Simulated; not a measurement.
# CH3F3Si: reading failed and doubtful runs

Aim: try 3 inputs for CH3F3Si as typed, read how each ends, and find what has to change.

The runs use an electronic-structure code, Gaussian basis; the settings change from run to run.

## (1) The relaxed structure

The geometry comes from an earlier relaxation with PBE0-D4 in a triple-zeta def2 set; it is a stationary point, not always the lowest conformer.

8 atoms, charge 0, spin multiplicity 1.

Atoms are counted from 1 here; the program's logs count them from 0.

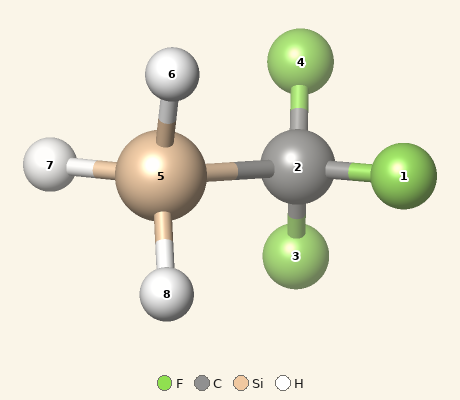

The geometry (fluorine green, carbon grey, silicon light orange, hydrogen white); atoms are numbered from 1 in the order of the file.

## (2) Try 1

File in.yaml:

```yaml
crystal:
  periodic: [false, false, false]
  atoms:
    - {symbol: F, position_ang: [0.413171, -1.058939, 1.536712]}
    - {symbol: C, position_ang: [0.628450, -0.665663, 0.268536]}
    - {symbol: F, position_ang: [0.562567, -1.768632, -0.498709]}
    - {symbol: F, position_ang: [1.897157, -0.222708, 0.207232]}
    - {symbol: Si, position_ang: [-0.636071, 0.683899, -0.295756]}
    - {symbol: H, position_ang: [-0.479045, 1.842543, 0.611797]}
    - {symbol: H, position_ang: [-0.305187, 1.040307, -1.693698]}
    - {symbol: H, position_ang: [-1.988743, 0.092094, -0.191816]}
basis:
  gaussian: {orbitals: x2c-TZVPPall}
hamiltonian: {xc: {name: HF}}
correlation: {method: mp2, frozen_orbitals: {F: 9}}
accuracy: high
output: {forces: true}
```

On the command line:

```bash
$ dft run in.yaml --threads 4 --pin off --events-out ev --progress --plain --max-ram 10444MiB
```

Output:

```text
Functional definition: HF
  name "HF"
  cite "Fock, Z. Phys. 61, 126 (1930) doi:10.1007/BF01340294"
  parent pbe
  exchange = exact_x
  correlation = 0
Error: "frozen_orbitals" has no count for C
```

Wall time 0.05 s (4 threads of Arm Neoverse V2, shared host).

**Diagnosis.** Refused before any calculation. Frozen orbitals are typed for one element alone, and the program wants a count for each. Cure: leave frozen_orbitals out, or give every element a count that its core really has.

## (3) Try 2

File in.yaml:

```yaml
crystal:
  periodic: [false, false, false]
  atoms:
    - {symbol: F, position_ang: [0.413171, -1.058939, 1.536712]}
    - {symbol: C, position_ang: [0.862567, -1.468632, -0.498709]}
    - {symbol: F, position_ang: [0.562567, -1.768632, -0.498709]}
    - {symbol: F, position_ang: [1.897157, -0.222708, 0.207232]}
    - {symbol: Si, position_ang: [-0.636071, 0.683899, -0.295756]}
    - {symbol: H, position_ang: [-0.479045, 1.842543, 0.611797]}
    - {symbol: H, position_ang: [-0.305187, 1.040307, -1.693698]}
    - {symbol: H, position_ang: [-1.988743, 0.092094, -0.191816]}
basis:
  gaussian: {orbitals: 6-31G}
hamiltonian: {xc: {name: revPBE}}
output: {forces: true}
```

Same command.

Output, shortened:

```text
Functional definition: revPBE
  name "revPBE"
  cite "Zhang & Yang, Phys. Rev. Lett. 80, 890 (1998) doi:10.1103/PhysRevLett.80.890"
  cite "Perdew, Burke & Ernzerhof, Phys. Rev. Lett. 77, 3865 (1996) doi:10.1103/PhysRevLett.77.3865"
[...]
598 factors; integrals over basis functions are off by at most 1.8e-4 eV
[...]
a density is far from that of the atoms, so the factors are made again for it
659 factors; integrals over basis functions are off by at most 8.6e-5 eV
[...]
mean field -16814.41097576 eV, -617.9182061421 hartree, gradient 2.5e-5 eV, S^2 0.000000; 0 other end points of the search recorded, 0 dependent functions left out
[...]
reference -16814.41101521 eV, -617.9182075918 hartree; 25, 25 occupied and 30, 30 virtual orbitals, 659 factors
Total energy: -16814.41101521 eV, -617.9182075918 hartree
Atom 0 at     0.413171    -1.058939     1.536712 Å, force    -2.552784    -0.606007     0.213097 eV/Å
Atom 1 at     0.862567    -1.468632    -0.498709 Å, force  1337.559028  1337.809573    -7.009293 eV/Å
Atom 2 at     0.562567    -1.768632    -0.498709 Å, force -1338.327476 -1339.725923     5.756801 eV/Å
Atom 3 at     1.897157    -0.222708     0.207232 Å, force     2.510247     2.714883     0.039385 eV/Å
Atom 4 at    -0.636071     0.683899    -0.295756 Å, force     1.416665    -0.318055     1.545929 eV/Å
Atom 5 at    -0.479045     1.842543     0.611797 Å, force     0.048741     0.271785     0.213680 eV/Å
Atom 6 at    -0.305187     1.040307    -1.693698 Å, force     0.049186     0.171118    -0.675535 eV/Å
Atom 7 at    -1.988743     0.092094    -0.191816 Å, force    -0.703606    -0.317375    -0.084064 eV/Å
Dipole moment:    -0.538807    -0.859585    -1.127002 e Å
```

Wall time 1.1 s (4 threads of Arm Neoverse V2, shared host).

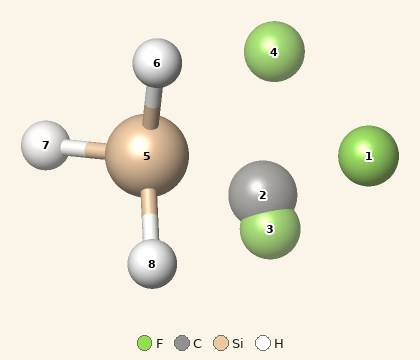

The geometry of this input.

**Diagnosis.** The run converged, but a converged run isn't a right one. One atom was put on top of another. The shortest distance is 0.42 Å (C2–F3), against 1.35 Å in the relaxed molecule. Its energy is no property of the relaxed molecule. Cure: restore the atom's position.

## (4) Try 3

File in.yaml:

```yaml
crystal:
  periodic: [true, true, true]
  atoms:
    - {symbol: F, position_ang: [0.493280, -0.998717, 1.712001]}
    - {symbol: C, position_ang: [0.593333, -0.666856, 0.299168]}
    - {symbol: F, position_ang: [0.567103, -1.821167, -0.404886]}
    - {symbol: F, position_ang: [1.997351, -0.233435, 0.201995]}
    - {symbol: Si, position_ang: [-0.601262, 0.702785, -0.377693]}
    - {symbol: H, position_ang: [-0.466410, 1.755928, 0.609726]}
    - {symbol: H, position_ang: [-0.222283, 1.118111, -1.793175]}
    - {symbol: H, position_ang: [-2.084471, 0.116777, -0.118543]}
basis:
  gaussian: {orbitals: pcseg-2}
total_charge: 1
magnetization: {spin_polarized: true, initial_magnetization: 1}
hamiltonian: {xc: {name: wB97}}
```

Launched as before.

Output:

```text
Error: YAML parse error: error: line 2 column 3: crystal: missing field `lattice` (a structure is typed as `lattice` and `atoms`, a molecule's as `atoms` in Å alone, or read from a run's directory, `checkpoint`)
 --> <input>:2:3
  |
1 | crystal:
2 |   periodic: [true, true, true]
  |   ^ crystal: missing field `lattice` (a structure is typed as `lattice` and `atoms`, a molecule's as `atoms` in Å alone, or read from a run's directory, `checkpoint`)
3 |   atoms:
4 |     - {symbol: F, position_ang: [0.493280, -0.998717, 1.712001]}
  |
```

Run time: 0.05 s. Hardware: 4 threads of Arm Neoverse V2, shared host.

Diagnosis: Refused before any calculation. The molecule is marked periodic without a cell. It also asks for charge 1 and multiplicity 2, another species or state than the molecule above. Its coordinates are also moved off the relaxed structure. To mend it, set periodic to false, or give a lattice, and set charge and spin to those of the species named.

## (5) Summary

```tsv
try	level	ended	cause	time
1	MP2/x2c-TZVPPall	refused	frozen orbitals are typed for one element alone, and the program wants a count for each	0.05 s
2	revPBE/6-31G	converged	one atom was put on top of another	1.1 s
3	wB97/pcseg-2	refused	the molecule is marked periodic without a cell	0.05 s
```

2 refused, 1 converged. A refusal costs next to no computing time. The dangerous case is the input that converges on a wrong geometry, charge, spin, basis or grid: often only a look at the input shows it.
